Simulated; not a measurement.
# GeP− (singlet): PBE, r2SCAN, PBE0, B3LYP, wB97M-V, B2PLYP, RPA-PBE over vertical spin and charge gaps, aug-cc-pVTZ

Aim: run GeP− (singlet) with these functionals over vertical spin and charge gaps, and hold them against the top wave-function level at the same points.

The runs use an electronic-structure code, Gaussian basis; aug-cc-pVTZ, all electrons in the functionals, frozen cores in the correlation of double hybrids and RPA.

The runs, in order: PBE, r2SCAN, PBE0, B3LYP, wB97M-V, B2PLYP, RPA-PBE, at charge -1, singlet; charge -1, triplet; charge 0, doublet.

4 further runs of the same task are left out: 4 set aside as unsound or not needed.

## (1) What is computed

The geometry is a PBE0/def2-TZVPD stationary point (not a proven minimum). No spin-orbit coupling is included. The filled d shell of Ge may be among the frozen orbitals whatever the setting's name suggests; the logs give the count.

2 atoms, charge -1, spin multiplicity 1.

Atoms are counted from 1 here; the program's logs count them from 0.

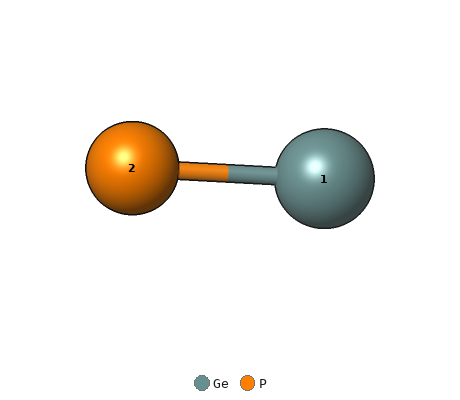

The structure; germanium teal, phosphorus orange; atoms are numbered from 1 in the order of the file.

No dispersion term is added; wB97M-V holds VV10 nonlocal correlation. B3LYP takes the VWN-RPA correlation.

The geometry shown and the zero of energy belong to the point charge -1, singlet. The yardstick, UCCSD(T), and other wave-function levels (R restricted, U unrestricted, valence and pair active spaces) come from earlier runs.

## (2) PBE, charge -1, singlet

The input, in.yaml:

```yaml
crystal:
  periodic: [false, false, false]
  atoms:
    - {symbol: Ge, position_ang: [0.000000, 0.000000, 0.000000]}
    - {symbol: P, position_ang: [0.000000, 0.000000, 2.064100]}
basis:
  gaussian: {orbitals: aug-cc-pVTZ}
total_charge: -1
magnetization: {spin_polarized: true, initial_magnetization: 0}
hamiltonian: {xc: {name: PBE}}
output: {orbitals: {seedname: orbitals}}
```

On the command line:

```sh
$ dft run in.yaml --threads 1 --pin off --events-out ev --progress --plain --max-ram 4096MiB --backend cpu
```

What it wrote:

```text
Functional definition: PBE
  name "PBE"
  cite "Perdew, Burke & Ernzerhof, Phys. Rev. Lett. 77, 3865 (1996) doi:10.1103/PhysRevLett.77.3865"
  parent pbe
  parameter kappa = 0.804
  parameter beta = 0.06672455060314922
  exchange = pbe_x(kappa = kappa, mu = beta*pi^2/3)
  correlation = pbe_c(beta = beta)
766 factors; their error is unknown
mean field evaluation 1: about -65796.3290 eV, gradient 1.5e1 eV
mean field evaluation 2: about -65795.9831 eV, gradient 1.5e1 eV
mean field evaluation 4: about -65796.7657 eV, gradient 6.4e-1 eV
mean field evaluation 8: about -65796.7492 eV, gradient 2.1e-2 eV
mean field evaluation 16: about -65795.6383 eV, gradient 4.5e0 eV
mean field -65796.74919729 eV, -2417.9859343619 hartree, gradient 6.1e-5 eV, S^2 0.000000; 1 other end points of the search recorded, 0 dependent functions left out
reference -65796.74923032 eV, -2417.9859355760 hartree; 24, 24 occupied and 85, 85 virtual orbitals, 766 factors
Total energy: -65796.74923032 eV, -2417.9859355760 hartree
```

It took 2.7 s on 1 thread of AMD EPYC 7R13, shared host.

From the report: ⟨S²⟩ of the determinant 0.000 (pure singlet: 0.00).

## (3) PBE, charge -1, triplet

Edit in.yaml of step 2 so:

```diff
@@ -8,3 +8,3 @@
 total_charge: -1
-magnetization: {spin_polarized: true, initial_magnetization: 0}
+magnetization: {spin_polarized: true, initial_magnetization: 2}
 hamiltonian: {xc: {name: PBE}}
```

On the command line:

```sh
$ dft run in.yaml --threads 2 --pin off --events-out ev --progress --plain --max-ram 24576MiB --backend cuda --devices 0, --max-vram 18GiB
```

What it wrote, shortened:

```text
Functional definition: PBE
  name "PBE"
  cite "Perdew, Burke & Ernzerhof, Phys. Rev. Lett. 77, 3865 (1996) doi:10.1103/PhysRevLett.77.3865"
  parent pbe
[...]
766 factors; their error is unknown
[...]
mean field -65794.43203534 eV, -2417.9007802310 hartree, gradient 3.5e-6 eV, S^2 2.007965; 13 other end points of the search recorded, 0 dependent functions left out
reference -65794.43207080 eV, -2417.9007815340 hartree; 25, 23 occupied and 84, 86 virtual orbitals, 766 factors
Total energy: -65794.43207080 eV, -2417.9007815340 hartree
```

Wall time 12 s (1 × H100 (card shared with other runs) with 2 threads of AMD EPYC 7R13, shared host); peak host memory 0.77 GiB.

From the report: ⟨S²⟩ of the determinant 2.008 (pure triplet: 2.00).

From charge -1, singlet: +2.317 eV.

## (4) PBE, charge 0, doublet

Edit in.yaml of step 3 so:

```diff
@@ -7,4 +7,3 @@
   gaussian: {orbitals: aug-cc-pVTZ}
-total_charge: -1
-magnetization: {spin_polarized: true, initial_magnetization: 2}
+magnetization: {spin_polarized: true, initial_magnetization: 1}
 hamiltonian: {xc: {name: PBE}}
```

The command is unchanged.

What it wrote:

```text
Functional definition: PBE
  name "PBE"
  cite "Perdew, Burke & Ernzerhof, Phys. Rev. Lett. 77, 3865 (1996) doi:10.1103/PhysRevLett.77.3865"
  parent pbe
  parameter kappa = 0.804
  parameter beta = 0.06672455060314922
  exchange = pbe_x(kappa = kappa, mu = beta*pi^2/3)
  correlation = pbe_c(beta = beta)
766 factors; their error is unknown
mean field evaluation 1: about -65790.5924 eV, gradient 2.3e1 eV
mean field evaluation 2: about -65753.1561 eV, gradient 6.5e1 eV
mean field evaluation 4: about -65793.7826 eV, gradient 2.7e0 eV
mean field evaluation 8: about -65793.8303 eV, gradient 6.3e-2 eV
mean field evaluation 16: about -65793.8303 eV, gradient 5.7e-5 eV
mean field evaluation 32: about -65793.8452 eV, gradient 3.6e-5 eV
mean field evaluation 64: about -65793.8317 eV, gradient 5.0e-1 eV
mean field -65793.84523564 eV, -2417.8792157396 hartree, gradient 3.0e-6 eV, S^2 0.757838; 8 other end points of the search recorded, 0 dependent functions left out
reference -65793.84527594 eV, -2417.8792172206 hartree; 24, 23 occupied and 85, 86 virtual orbitals, 766 factors
Total energy: -65793.84527594 eV, -2417.8792172206 hartree
```

Run time: 14 s. Hardware: 1 × H100 (card shared with other runs) with 2 threads of AMD EPYC 7R13, shared host; peak host memory 0.78 GiB.

From the report: ⟨S²⟩ of the determinant 0.758 (pure doublet: 0.75).

From charge -1, singlet: +2.904 eV.

## (5) r2SCAN, charge -1, singlet

The input, in.yaml:

```yaml
crystal:
  periodic: [false, false, false]
  atoms:
    - {symbol: Ge, position_ang: [0.000000, 0.000000, 0.000000]}
    - {symbol: P, position_ang: [0.000000, 0.000000, 2.064100]}
basis:
  gaussian: {orbitals: aug-cc-pVTZ}
total_charge: -1
magnetization: {spin_polarized: true, initial_magnetization: 0}
hamiltonian: {xc: {name: r2SCAN}}
```

On the command line:

```sh
$ dft run in.yaml --threads 1 --pin off --events-out ev --progress --plain --max-ram 4096MiB --backend cpu
```

What it wrote:

```text
Functional definition: r2SCAN
  name "r2SCAN"
  cite "Furness, Kaplan, Ning, Perdew & Sun, J. Phys. Chem. Lett. 11, 8208 (2020) doi:10.1021/acs.jpclett.0c02405"
  cite "Furness, Kaplan, Ning, Perdew & Sun, J. Phys. Chem. Lett. 11, 9248 (2020) doi:10.1021/acs.jpclett.0c03077"
  parent r2scan
  parameter k0 = 0.174
  parameter k1 = 0.065
  parameter a1 = 4.9479
  exchange = r2scan_x(k0 = k0, k1 = k1, a1 = a1)
  correlation = r2scan_c
766 factors; their error is unknown
mean field evaluation 1: about -65808.1553 eV, gradient 1.2e1 eV
mean field evaluation 2: about -65807.5773 eV, gradient 1.3e1 eV
mean field evaluation 4: about -65808.4642 eV, gradient 4.8e-1 eV
mean field evaluation 8: about -65808.4501 eV, gradient 5.3e-2 eV
mean field evaluation 16: about -65807.6001 eV, gradient 3.8e0 eV
mean field -65808.45007996 eV, -2418.4159338690 hartree, gradient 1.1e-5 eV, S^2 0.000000; 2 other end points of the search recorded, 0 dependent functions left out
reference -65808.45012268 eV, -2418.4159354389 hartree; 24, 24 occupied and 85, 85 virtual orbitals, 766 factors
Total energy: -65808.45012268 eV, -2418.4159354389 hartree
```

It took 6.5 s on 1 thread of AMD EPYC 7R13, shared host.

From the report: ⟨S²⟩ of the determinant 0.000 (pure singlet: 0.00).

## (6) r2SCAN, charge -1, triplet

Edit in.yaml of step 5 so:

```diff
@@ -8,3 +8,4 @@
 total_charge: -1
-magnetization: {spin_polarized: true, initial_magnetization: 0}
+magnetization: {spin_polarized: true, initial_magnetization: 2}
 hamiltonian: {xc: {name: r2SCAN}}
+output: {forces: true}
```

On the command line:

```sh
$ dft run in.yaml --threads 2 --pin off --events-out ev --progress --plain --max-ram 24576MiB --backend cuda --devices 0, --max-vram 18GiB
```

What it wrote, shortened:

```text
Functional definition: r2SCAN
  name "r2SCAN"
  cite "Furness, Kaplan, Ning, Perdew & Sun, J. Phys. Chem. Lett. 11, 8208 (2020) doi:10.1021/acs.jpclett.0c02405"
  cite "Furness, Kaplan, Ning, Perdew & Sun, J. Phys. Chem. Lett. 11, 9248 (2020) doi:10.1021/acs.jpclett.0c03077"
  parent r2scan
[...]
766 factors; their error is unknown
[...]
mean field -65806.26662705 eV, -2418.3356934545 hartree, gradient 1.1e-5 eV, S^2 2.018284; 12 other end points of the search recorded, 0 dependent functions left out
[...]
reference -65806.26667785 eV, -2418.3356953214 hartree; 25, 23 occupied and 84, 86 virtual orbitals, 766 factors
Total energy: -65806.26667785 eV, -2418.3356953214 hartree
Atom 0 at     0.000000     0.000000     0.000000 Å, force    -0.000000     0.000000    -3.931518 eV/Å
Atom 1 at     0.000000     0.000000     2.064100 Å, force     0.000000     0.000000     3.931518 eV/Å
Dipole moment:     0.000000     0.000000    -0.111046 e Å
```

Wall time 18 s (1 × H100 (card shared with other runs) with 2 threads of AMD EPYC 7R13, shared host); peak host memory 0.81 GiB.

From the report: ⟨S²⟩ of the determinant 2.018 (pure triplet: 2.00).

From charge -1, singlet: +2.183 eV.

## (7) r2SCAN, charge 0, doublet

Edit in.yaml of step 6 so:

```diff
@@ -7,4 +7,3 @@
   gaussian: {orbitals: aug-cc-pVTZ}
-total_charge: -1
-magnetization: {spin_polarized: true, initial_magnetization: 2}
+magnetization: {spin_polarized: true, initial_magnetization: 1}
 hamiltonian: {xc: {name: r2SCAN}}
```

Same command.

What it wrote, shortened:

```text
Functional definition: r2SCAN
  name "r2SCAN"
  cite "Furness, Kaplan, Ning, Perdew & Sun, J. Phys. Chem. Lett. 11, 8208 (2020) doi:10.1021/acs.jpclett.0c02405"
  cite "Furness, Kaplan, Ning, Perdew & Sun, J. Phys. Chem. Lett. 11, 9248 (2020) doi:10.1021/acs.jpclett.0c03077"
  parent r2scan
[...]
766 factors; their error is unknown
[...]
mean field -65805.53781239 eV, -2418.3089100096 hartree, gradient 2.6e-6 eV, S^2 0.767202; 10 other end points of the search recorded, 0 dependent functions left out
[...]
reference -65805.53783115 eV, -2418.3089106991 hartree; 24, 23 occupied and 85, 86 virtual orbitals, 766 factors
Total energy: -65805.53783115 eV, -2418.3089106991 hartree
Atom 0 at     0.000000     0.000000     0.000000 Å, force     0.000000     0.000000    -1.617452 eV/Å
Atom 1 at     0.000000     0.000000     2.064100 Å, force    -0.000000    -0.000000     1.617452 eV/Å
Dipole moment:     0.108587     0.000960    -0.210210 e Å
```

It took 22 s on 1 × H100 (card shared with other runs) with 2 threads of AMD EPYC 7R13, shared host; peak host memory 0.81 GiB.

From the report: ⟨S²⟩ of the determinant 0.767 (pure doublet: 0.75).

From charge -1, singlet: +2.912 eV.

## (8) PBE0, charge -1, singlet

The input, in.yaml:

```yaml
crystal:
  periodic: [false, false, false]
  atoms:
    - {symbol: Ge, position_ang: [0.000000, 0.000000, 0.000000]}
    - {symbol: P, position_ang: [0.000000, 0.000000, 2.064100]}
basis:
  gaussian: {orbitals: aug-cc-pVTZ}
total_charge: -1
magnetization: {spin_polarized: true, initial_magnetization: 0}
hamiltonian: {xc: {name: PBE0}}
output: {orbitals: {seedname: orbitals}}
```

On the command line:

```sh
$ dft run in.yaml --threads 1 --pin off --events-out ev --progress --plain --max-ram 4096MiB --backend cpu
```

What it wrote:

```text
Functional definition: PBE0
  name "PBE0"
  cite "Adamo & Barone, J. Chem. Phys. 110, 6158 (1999) doi:10.1063/1.478522"
  cite "Perdew, Burke & Ernzerhof, Phys. Rev. Lett. 77, 3865 (1996) doi:10.1103/PhysRevLett.77.3865"
  parent pbe
  parameter a = 0.25
  parameter kappa = 0.804
  parameter beta = 0.06672455060314922
  exchange = (1 - a)*pbe_x(kappa = kappa, mu = beta*pi^2/3) + a*exact_x
  correlation = pbe_c(beta = beta)
857 factors; their error is unknown
mean field evaluation 1: about -65798.2832 eV, gradient 1.0e1 eV
mean field evaluation 2: about -65798.3034 eV, gradient 9.2e0 eV
mean field evaluation 4: about -65798.4631 eV, gradient 8.9e-1 eV
mean field evaluation 8: about -65798.7464 eV, gradient 3.2e-1 eV
mean field evaluation 16: about -65798.5661 eV, gradient 1.1e0 eV
mean field -65798.74657566 eV, -2418.0593366633 hartree, gradient 2.9e-5 eV, S^2 0.000000; 2 other end points of the search recorded, 0 dependent functions left out
reference -65798.74660192 eV, -2418.0593376283 hartree; 24, 24 occupied and 85, 85 virtual orbitals, 857 factors
Total energy: -65798.74660192 eV, -2418.0593376283 hartree
```

Wall time 4.3 s (1 thread of AMD EPYC 7R13, shared host); peak memory 0.28 GiB.

From the report: ⟨S²⟩ of the determinant 0.000 (pure singlet: 0.00).

## (9) PBE0, charge -1, triplet

Edit in.yaml of step 8 so:

```diff
@@ -8,4 +8,4 @@
 total_charge: -1
-magnetization: {spin_polarized: true, initial_magnetization: 0}
+magnetization: {spin_polarized: true, initial_magnetization: 2}
 hamiltonian: {xc: {name: PBE0}}
-output: {orbitals: {seedname: orbitals}}
+output: {forces: true, orbitals: {seedname: orbitals}}
```

On the command line:

```sh
$ dft run in.yaml --threads 2 --pin off --events-out ev --progress --plain --max-ram 24576MiB --backend cuda --devices 0, --max-vram 18GiB
```

What it wrote, shortened:

```text
Functional definition: PBE0
  name "PBE0"
  cite "Adamo & Barone, J. Chem. Phys. 110, 6158 (1999) doi:10.1063/1.478522"
  cite "Perdew, Burke & Ernzerhof, Phys. Rev. Lett. 77, 3865 (1996) doi:10.1103/PhysRevLett.77.3865"
  parent pbe
[...]
857 factors; their error is unknown
[...]
mean field -65796.58646299 eV, -2417.9799539866 hartree, gradient 1.5e-5 eV, S^2 2.011275; 8 other end points of the search recorded, 0 dependent functions left out
[...]
reference -65796.58649128 eV, -2417.9799550263 hartree; 25, 23 occupied and 84, 86 virtual orbitals, 857 factors
Total energy: -65796.58649128 eV, -2417.9799550263 hartree
Atom 0 at     0.000000     0.000000     0.000000 Å, force     0.000000    -0.000000    -3.901574 eV/Å
Atom 1 at     0.000000     0.000000     2.064100 Å, force     0.000000     0.000000     3.901574 eV/Å
Dipole moment:     0.000000     0.000000    -0.143102 e Å
```

It took 6 s on 1 × H100 (card shared with other runs) with 2 threads of AMD EPYC 7R13, shared host; peak host memory 0.79 GiB.

From the report: ⟨S²⟩ of the determinant 2.011 (pure triplet: 2.00).

From charge -1, singlet: +2.160 eV.

## (10) PBE0, charge 0, doublet

Edit in.yaml of step 9 so:

```diff
@@ -7,4 +7,3 @@
   gaussian: {orbitals: aug-cc-pVTZ}
-total_charge: -1
-magnetization: {spin_polarized: true, initial_magnetization: 2}
+magnetization: {spin_polarized: true, initial_magnetization: 1}
 hamiltonian: {xc: {name: PBE0}}
```

Same command.

What it wrote, shortened:

```text
Functional definition: PBE0
  name "PBE0"
  cite "Adamo & Barone, J. Chem. Phys. 110, 6158 (1999) doi:10.1063/1.478522"
  cite "Perdew, Burke & Ernzerhof, Phys. Rev. Lett. 77, 3865 (1996) doi:10.1103/PhysRevLett.77.3865"
  parent pbe
[...]
857 factors; their error is unknown
[...]
mean field -65795.91289532 eV, -2417.9552008313 hartree, gradient 5.2e-6 eV, S^2 0.755819; 5 other end points of the search recorded, 0 dependent functions left out
[...]
reference -65795.91292495 eV, -2417.9552019204 hartree; 24, 23 occupied and 85, 86 virtual orbitals, 857 factors
Total energy: -65795.91292495 eV, -2417.9552019204 hartree
Atom 0 at     0.000000     0.000000     0.000000 Å, force    -0.000000     0.000000    -1.934440 eV/Å
Atom 1 at     0.000000     0.000000     2.064100 Å, force     0.000000     0.000000     1.934440 eV/Å
Dipole moment:     0.000000    -0.000000    -0.218682 e Å
```

Run time: 16 s. Hardware: 1 × H100 (card shared with other runs) with 2 threads of AMD EPYC 7R13, shared host; peak host memory 0.78 GiB.

From the report: ⟨S²⟩ of the determinant 0.756 (pure doublet: 0.75).

From charge -1, singlet: +2.834 eV.

## (11) B3LYP, charge -1, singlet

The input, in.yaml:

```yaml
crystal:
  periodic: [false, false, false]
  atoms:
    - {symbol: Ge, position_ang: [0.000000, 0.000000, 0.000000]}
    - {symbol: P, position_ang: [0.000000, 0.000000, 2.064100]}
basis:
  gaussian: {orbitals: aug-cc-pVTZ}
total_charge: -1
magnetization: {spin_polarized: true, initial_magnetization: 0}
hamiltonian: {xc: {name: B3LYP}}
```

On the command line:

```sh
$ dft run in.yaml --threads 1 --pin off --events-out ev --progress --plain --max-ram 4096MiB --backend cpu
```

What it wrote, shortened:

```text
Functional definition: B3LYP
  name "B3LYP"
  cite "Stephens, Devlin, Chabalowski & Frisch, J. Phys. Chem. 98, 11623 (1994) doi:10.1021/j100096a001"
  cite "Becke, Phys. Rev. A 38, 3098 (1988) doi:10.1103/PhysRevA.38.3098"
  cite "Lee, Yang & Parr, Phys. Rev. B 37, 785 (1988) doi:10.1103/PhysRevB.37.785"
  cite "Vosko, Wilk & Nusair, Can. J. Phys. 58, 1200 (1980) doi:10.1139/p80-159"
[...]
841 factors; their error is unknown
[...]
mean field -65811.25464033 eV, -2418.5189995615 hartree, gradient 4.8e-6 eV, S^2 0.000000; 1 other end points of the search recorded, 0 dependent functions left out
reference -65811.25480785 eV, -2418.5190057179 hartree; 24, 24 occupied and 85, 85 virtual orbitals, 841 factors
Total energy: -65811.25480785 eV, -2418.5190057179 hartree
```

Wall time 4 s (1 thread of AMD EPYC 7R13, shared host); peak memory 0.28 GiB.

From the report: ⟨S²⟩ of the determinant 0.000 (pure singlet: 0.00).

## (12) B3LYP, charge -1, triplet

Edit in.yaml of step 11 so:

```diff
@@ -8,3 +8,3 @@
 total_charge: -1
-magnetization: {spin_polarized: true, initial_magnetization: 0}
+magnetization: {spin_polarized: true, initial_magnetization: 2}
 hamiltonian: {xc: {name: B3LYP}}
```

On the command line:

```sh
$ dft run in.yaml --threads 2 --pin off --events-out ev --progress --plain --max-ram 24576MiB --backend cuda --devices 0, --max-vram 18GiB
```

What it wrote, shortened:

```text
Functional definition: B3LYP
  name "B3LYP"
  cite "Stephens, Devlin, Chabalowski & Frisch, J. Phys. Chem. 98, 11623 (1994) doi:10.1021/j100096a001"
  cite "Becke, Phys. Rev. A 38, 3098 (1988) doi:10.1103/PhysRevA.38.3098"
  cite "Lee, Yang & Parr, Phys. Rev. B 37, 785 (1988) doi:10.1103/PhysRevB.37.785"
  cite "Vosko, Wilk & Nusair, Can. J. Phys. 58, 1200 (1980) doi:10.1139/p80-159"
[...]
841 factors; their error is unknown
[...]
mean field -65808.98392741 eV, -2418.4355524008 hartree, gradient 1.6e-5 eV, S^2 2.007706; 14 other end points of the search recorded, 0 dependent functions left out
reference -65808.98409787 eV, -2418.4355586652 hartree; 25, 23 occupied and 84, 86 virtual orbitals, 841 factors
Total energy: -65808.98409787 eV, -2418.4355586652 hartree
```

It took 12 s on 1 × H100 (card shared with other runs) with 2 threads of AMD EPYC 7R13, shared host; peak host memory 0.79 GiB.

From the report: ⟨S²⟩ of the determinant 2.008 (pure triplet: 2.00).

From charge -1, singlet: +2.271 eV.

## (13) B3LYP, charge 0, doublet

Edit in.yaml of step 12 so:

```diff
@@ -7,4 +7,3 @@
   gaussian: {orbitals: aug-cc-pVTZ}
-total_charge: -1
-magnetization: {spin_polarized: true, initial_magnetization: 2}
+magnetization: {spin_polarized: true, initial_magnetization: 1}
 hamiltonian: {xc: {name: B3LYP}}
```

Launched as before.

What it wrote, shortened:

```text
Functional definition: B3LYP
  name "B3LYP"
  cite "Stephens, Devlin, Chabalowski & Frisch, J. Phys. Chem. 98, 11623 (1994) doi:10.1021/j100096a001"
  cite "Becke, Phys. Rev. A 38, 3098 (1988) doi:10.1103/PhysRevA.38.3098"
  cite "Lee, Yang & Parr, Phys. Rev. B 37, 785 (1988) doi:10.1103/PhysRevB.37.785"
  cite "Vosko, Wilk & Nusair, Can. J. Phys. 58, 1200 (1980) doi:10.1139/p80-159"
[...]
841 factors; their error is unknown
[...]
mean field -65808.38571575 eV, -2418.4135685278 hartree, gradient 2.3e-6 eV, S^2 0.753949; 6 other end points of the search recorded, 0 dependent functions left out
reference -65808.38590799 eV, -2418.4135755925 hartree; 24, 23 occupied and 85, 86 virtual orbitals, 841 factors
Total energy: -65808.38590799 eV, -2418.4135755925 hartree
```

Wall time 18 s (1 × H100 (card shared with other runs) with 2 threads of AMD EPYC 7R13, shared host); peak host memory 0.79 GiB.

From the report: ⟨S²⟩ of the determinant 0.754 (pure doublet: 0.75).

From charge -1, singlet: +2.869 eV.

## (14) wB97M-V, charge -1, singlet

The input, in.yaml:

```yaml
crystal:
  periodic: [false, false, false]
  atoms:
    - {symbol: Ge, position_ang: [0.000000, 0.000000, 0.000000]}
    - {symbol: P, position_ang: [0.000000, 0.000000, 2.064100]}
basis:
  gaussian: {orbitals: aug-cc-pVTZ}
total_charge: -1
magnetization: {spin_polarized: true, initial_magnetization: 0}
hamiltonian: {xc: {name: wB97M-V}}
output: {orbitals: {seedname: orbitals}}
```

On the command line:

```sh
$ dft run in.yaml --threads 1 --pin off --events-out ev --progress --plain --max-ram 4096MiB --backend cpu
```

What it wrote, shortened:

```text
Functional definition: wB97M-V
  name "wB97M-V"
  cite "Mardirossian & Head-Gordon, J. Chem. Phys. 144, 214110 (2016) doi:10.1063/1.4952647"
  cite "Becke, J. Chem. Phys. 107, 8554 (1997) doi:10.1063/1.475007"
  cite "Vydrov & Van Voorhis, J. Chem. Phys. 133, 244103 (2010) doi:10.1063/1.3521275"
  # Of w^i u^j: cxij and so on, Table III.
[...]
  gx(w, u) = 1 - cx + cx01*u + cx10*w
  gss(w, u) = css00 + css04*u^4 + css10*w + css20*w^2 + css43*w^4*u^3
  gos(w, u) = cos00 + cos10*w + (cos20 + cos21*u)*w^2 + (cos60 + cos61*u)*w^6
[...]
      + integral(e_c_pw_mod_opposite_spin*gos(b97_w_opposite, b97_u_opposite)) + vv10(b, c)
806 factors; their error is unknown
214 factors; integrals over basis functions are off by at most 6.9e-5 eV
[...]
mean field -65805.77602679 eV, -2418.3176642274 hartree, gradient 5.9e-5 eV, S^2 0.000000; 1 other end points of the search recorded, 0 dependent functions left out
reference -65805.77606342 eV, -2418.3176655736 hartree; 24, 24 occupied and 85, 85 virtual orbitals, 806 factors
Total energy: -65805.77606342 eV, -2418.3176655736 hartree
```

It took 16 s on 1 thread of AMD EPYC 7R13, shared host; peak memory 0.42 GiB.

From the report: ⟨S²⟩ of the determinant 0.000 (pure singlet: 0.00).

[end of part 1 of 2]
